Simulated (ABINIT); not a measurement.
# AgBr (Fm-3m): G0W0 with ABINIT, start to end

How does a plane-wave GW calculation on AgBr (Fm-3m) run from the first input to the gap?

Calculated with ABINIT 10.8.3; PBE and many-body steps on it, plane waves.

The database entry behind the starting cell differs from later determinations by our own check (about 0.6 % short of the room-temperature cell), so it need not match the best structure at ambient conditions.

### 1. Starting point

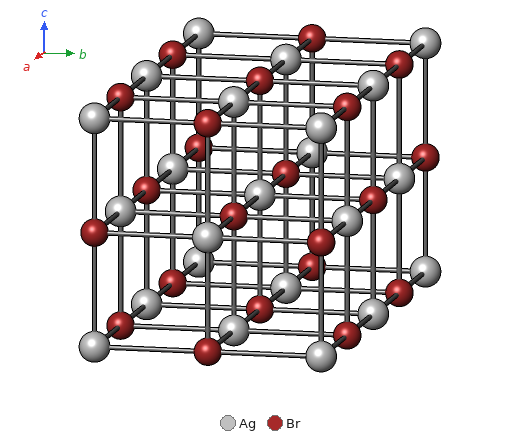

Start, viewed slightly off an axis; silver light grey, bromine red. 2×1×1 cells are drawn. This picture shows the conventional cell, with its axes. Some periodic images of atoms are drawn too.

Coordinates:

```cif
data_structure
_symmetry_space_group_name_H-M 'Fm-3m'
_symmetry_Int_Tables_number 225
_cell_length_a 5.7403
_cell_length_b 5.7403
_cell_length_c 5.7403
_cell_angle_alpha 90.000
_cell_angle_beta 90.000
_cell_angle_gamma 90.000
_cell_volume 189.15
loop_
_atom_site_label
_atom_site_type_symbol
_atom_site_symmetry_multiplicity
_atom_site_Wyckoff_symbol
_atom_site_fract_x
_atom_site_fract_y
_atom_site_fract_z
_atom_site_occupancy
Ag1 Ag 4 a 0.00000 0.00000 0.00000 1
Br1 Br 4 b 0.50000 0.00000 0.00000 1
```

The cell and positions come from the Crystallography Open Database and are kept as given unless a step says otherwise.

### 2. Ground state

This step: ABINIT 10.8.3; DFT, PBE, plane waves, norm-conserving pseudopotentials.

The ground-state density comes first.

The input, run.abi:

```
acell 3*1.0 Angstrom
rprim 
  -0.000000000000 2.870150000000 2.870150000000
  2.870150000000 0.000000000000 2.870150000000
  2.870150000000 2.870150000000 0.000000000000
ntypat 2
znucl 47 35
natom 2
typat 1 2
xred 
  0.000000000000 0.000000000000 0.000000000000
  0.500000000000 0.500000000000 0.500000000000
pp_dirpath "pseudos"
pseudos "Ag.upf, Br.upf"
ecut 37
ngkpt 6 6 6
nshiftk 1
shiftk 0 0 0
kptopt 1
chksymbreak 0
nband 18
occopt 1
tolvrs 1e-10
nstep 60
prtwf 0
optforces 0
optstress 0
indata_prefix "in"
outdata_prefix "out"
tmpdata_prefix "tmp"
```

Command:

```console
> OMP_NUM_THREADS=1 mpirun -n 4 abinit run.abi > log
```

Numbers of over 12 decimals in the logs are rounded to 6 here.

Output:

```text
.Version 10.8.3 of ABINIT. v10.8.2 released Aug 2026.

 Symmetries : space group Fm -3 m (#225); Bravais cF (face-center cubic)
================================================================================
 Values of the parameters that define the memory need of the present run
     intxc =       0    ionmov =       0      iscf =       7    lmnmax =       6
     lnmax =       6     mgfft =      45  mpssoang =       3    mqgrid =    3001
     natom =       2  nloc_mem =       1    nspden =       1   nspinor =       1
    nsppol =       1      nsym =      48    n1xccc =    2501    ntypat =       2
    occopt =       1   xclevel =       2
-    mband =          18        mffmem =           1         mkmem =           4
       mpw =        3455          nfft =       91125          nkpt =          16
================================================================================
  Rough estimation (10% accuracy) of disk space for files :
================================================================================

--------------------------------------------------------------------------------
------------- Echo of variables that govern the present computation ------------
--------------------------------------------------------------------------------
 -outvars: echo values of preprocessed input variables --------
            acell      1.8897261259E+00  1.8897261259E+00  1.8897261259E+00 Bohr

      chksymbreak           0
             ecut      3.70000000E+01 Hartree
-          fftalg         312

              ixc     -101130
              kpt      0.00000000E+00  0.00000000E+00  0.00000000E+00
                       1.66666667E-01  0.00000000E+00  0.00000000E+00
                       3.33333333E-01  0.00000000E+00  0.00000000E+00
                       5.00000000E-01  0.00000000E+00  0.00000000E+00
                       1.66666667E-01  1.66666667E-01  0.00000000E+00
                       3.33333333E-01  1.66666667E-01  0.00000000E+00
                       5.00000000E-01  1.66666667E-01  0.00000000E+00
                      -3.33333333E-01  1.66666667E-01  0.00000000E+00
                      -1.66666667E-01  1.66666667E-01  0.00000000E+00
   [... 5 further rows ...]
                      -3.33333333E-01  3.33333333E-01  1.66666667E-01
                      -3.33333333E-01  5.00000000E-01  1.66666667E-01
         kptrlatt        6    0    0      0    6    0      0    0    6
          kptrlen      4.60224474E+01
P           mkmem           4
            natom           2
            nband          18
            ngfft          45      45      45
             nkpt          16
            nstep          60
             nsym          48
           ntypat           2
              occ      2.000000  2.000000  2.000000  2.000000  2.000000  2.000000
                       2.000000  2.000000  2.000000  2.000000  2.000000  2.000000
                       2.000000  0.000000  0.000000  0.000000  0.000000  0.000000
        optforces           0
        optstress           0
            prtwf           0
            rprim     -0.0000000000E+00  2.8701500000E+00  2.8701500000E+00
[...]
spgroup         225

           tolvrs      1.00000000E-10

             xred      0.0000000000E+00  0.0000000000E+00  0.0000000000E+00
[...]
znucl       47.00000   35.00000

================================================================================

 chkinp: Checking input parameters for consistency.

================================================================================
== DATASET  1 ==================================================================
-   mpi_nproc: 4, omp_nthreads: 1 (-1 if OMP is not activated)

--- !DatasetInfo
iteration_state: {dtset: 1, }
dimensions: {natom: 2, nkpt: 16, mband: 18, nsppol: 1, nspinor: 1, nspden: 1, mpw: 3455, }
cutoff_energies: {ecut:  37.0, pawecutdg:  -1.0, }
electrons: {nelect:   2.60000000E+01, charge:   0.00000000E+00, occopt:   1.00000000E+00, tsmear:   1.00000000E-02, }

 Real(R)+Recip(G) space primitive vectors, cartesian coordinates (Bohr,Bohr^-1):
 R(1)=  0.0000000  5.4237974  5.4237974  G(1)= -0.0921863  0.0921863  0.0921863
 R(2)=  5.4237974  0.0000000  5.4237974  G(2)=  0.0921863 -0.0921863  0.0921863
 R(3)=  5.4237974  5.4237974  0.0000000  G(3)=  0.0921863  0.0921863 -0.0921863
 Unit cell volume ucvol=  3.1910998E+02 bohr^3
 Angles (23,13,12)=  6.00000000E+01  6.00000000E+01  6.00000000E+01 degrees

 getcut: wavevector=  0.0000  0.0000  0.0000  ngfft=  45  45  45
         ecut(hartree)=     37.000   => boxcut(ratio)=   2.09492

--- Pseudopotential description ------------------------------------------------
- Ag Generated using ONCVPSP code by D. R. Hamann
- 47.00000  19.00000  171031                  znucl, zion, pspdat
12 -101130 2 -1 1538                          pspcod,pspxc,lmax,lloc,mmax
     nproj     2     2     2
  pspatm : epsatm=   27.55768671
         --- l  ekb(1:nproj) -->
[...]
pspatm: atomic psp has been read  and splines computed

- Br Generated using ONCVPSP code by D. R. Hamann
- 35.00000   7.00000  171031                  znucl, zion, pspdat
12 -101130 2 -1 1098                          pspcod,pspxc,lmax,lloc,mmax
     nproj     2     2     2
  pspatm : epsatm=   11.64859065
         --- l  ekb(1:nproj) -->
[...]
2    2.589748    0.385882
 pspatm: atomic psp has been read  and splines computed

   1.01936321E+03                                ecore*ucvol(ha*bohr**3)
--------------------------------------------------------------------------------

_setup2: Arith. and geom. avg. npw (full set) are    3429.282    3429.252

================================================================================

--- !BeginCycle
iteration_state: {dtset: 1, }
solver: {iscf: 7, nstep: 60, nline: 4, wfoptalg: 0, }
tolerances: {tolvrs: 1.00E-10, }

     iter   Etot(hartree)      deltaE(h)  residm     vres2
 ETOT  1  -170.55165327827    -1.706E+02 1.801E-01 8.485E+01
 ETOT  2  -170.77150770394    -2.199E-01 2.206E-02 2.454E+01
 ETOT  3  -170.77419063506    -2.683E-03 5.193E-04 9.869E-01
 ETOT  4  -170.77437918378    -1.885E-04 7.752E-04 1.012E-01
 ETOT  5  -170.77438334031    -4.157E-06 6.654E-05 3.184E-03
 ETOT  6  -170.77438351401    -1.737E-07 2.442E-04 4.255E-04
 ETOT  7  -170.77438355347    -3.946E-08 1.829E-05 9.567E-07
 ETOT  8  -170.77438355354    -7.122E-11 6.660E-05 1.009E-08
 ETOT  9  -170.77438355355    -1.052E-11 4.919E-06 8.576E-11

 At SCF step    9       vres2   =  8.58E-11 < tolvrs=  1.00E-10 =>converged.

--- !ResultsGS
iteration_state: {dtset: 1, }
comment   : Summary of ground state results
lattice_vectors:
- [ -0.0000000,   5.4237974,   5.4237974, ]
- [  5.4237974,   0.0000000,   5.4237974, ]
- [  5.4237974,   5.4237974,   0.0000000, ]
lattice_lengths: [   7.67041,    7.67041,    7.67041, ]
lattice_angles: [ 60.000,  60.000,  60.000, ] # degrees, (23, 13, 12)
lattice_volume:   3.1910998E+02
convergence: {deltae: -1.052E-11, res2:  8.576E-11, residm:  4.919E-06, diffor:  0.000E+00, }
etotal    :  -1.70774384E+02
entropy   :   0.00000000E+00
fermie    :   1.80128360E-01
cartesian_stress_tensor: null
pressure_GPa: null
xred      :
- [  0.0000E+00,   0.0000E+00,   0.0000E+00, Ag]
- [  5.0000E-01,   5.0000E-01,   5.0000E-01, Br]
cartesian_forces: null
force_length_stats: {min: null, max: null, mean: null, }

 Integrated electronic density in atomic spheres:
 ------------------------------------------------
 Atom  Sphere_radius  Integrated_density
    1        2.00000         16.39898283
    2        2.00000          4.20850134
================================================================================

 ----iterations are completed or convergence reached----

 Mean square residual over all n,k,spin=   17.143E-09; max=  49.188E-07
 reduced coordinates (array xred) for    2 atoms
       0.000000000000      0.000000000000      0.000000000000
       0.500000000000      0.500000000000      0.500000000000
 rms dE/dt=  0.0000E+00; max dE/dt=  0.0000E+00; dE/dt below (all hartree)
    1       0.000000000000      0.000000000000      0.000000000000
    2       0.000000000000      0.000000000000      0.000000000000

 cartesian coordinates (angstrom) at end:
    1      0.000000     0.000000     0.000000
    2      2.870150     2.870150     2.870150
 length scales=  1.889726125908  1.889726125908  1.889726125908 bohr
              =  1.000000000000  1.000000000000  1.000000000000 angstroms
 prteigrs : about to open file out_EIG
 Fermi (or HOMO) energy (hartree) =   0.18013   Average Vxc (hartree)=  -0.37323
 Eigenvalues (hartree) for nkpt=  16  k points:
 kpt#   1, nband= 18, wtk=  0.00463, kpt=  0.0000  0.0000  0.0000 (reduced coord)
  -3.13270   -1.79213   -1.79213   -1.79213   -0.37419    0.07735    0.07735    0.07735
   0.07737    0.07737    0.10913    0.10913    0.10913    0.20483    0.54494    0.54494
   0.54494    0.59098
 prteigrs : prtvol=0 or 1, do not print more k-points.

--- !EnergyTerms
iteration_state     : {dtset: 1, }
comment             : Components of total free energy in Hartree
kinetic             :  5.76978594419443E+01
hartree             :  5.22114903770936E+01
xc                  : -2.83706831710936E+01
Ewald energy        : -1.00006610757867E+02
psp_core            :  3.19439468737156E+00
local_psp           : -1.55667418005849E+02
non_local_psp       :  1.66583874850838E-01
total_energy        : -1.70774383553549E+02
total_energy_eV     : -4.64700771179494E+03
band_energy         : -1.64597557042649E+01

== END DATASET(S) ==============================================================
================================================================================

 -outvars: echo values of variables after computation  --------
           etotal     -1.7077438355E+02
            nband          18
             nkpt          16
          spgroup         225
 [... the other variables as echoed above ...]

 Calculation completed.
```

It took 12 s on 4 MPI ranks of Arm Neoverse V1, shared host; peak memory 0.32 GiB; 49 s of CPU time.

This step gave:

```yaml
total_energy: -4647.0077 eV
gap: 0.6721 eV
k_of_the_valence_top: 0.5, 0, 0
k_of_the_conduction_bottom: 0, 0, 0
least_direct_gap: 2.604 eV
```

The gap is indirect, with the least direct gap 1.93 eV higher.

[end of part 1 of 3]

[Paths, hosts, dates, memory and timing lines, banners, echoed tables and standing remarks are left out of the program output.]

[Logs are printed without paths, hosts, clocks, repeated set-up lines and the standing remarks that a program may print on its own settings, such as how far it seeks lower states.]

[Runs of the session that timed out or met a known fault of the program may be left out.]

[Hosts, paths, dates, database ids (printed as entryN), source tags and the programs' standing remarks are cut or masked in the printed files.]

[G0W0 gaps are taken among the corrected bands and points alone; a level outside them can change the order at an edge.]

[Where the unnamed code stands beside ABINIT at settings called matched, ABINIT's density can come from a denser mesh and the files from another edition; pairs whose starting gaps differed by over 0.03 eV were left out, so agreement reads better than it is.]
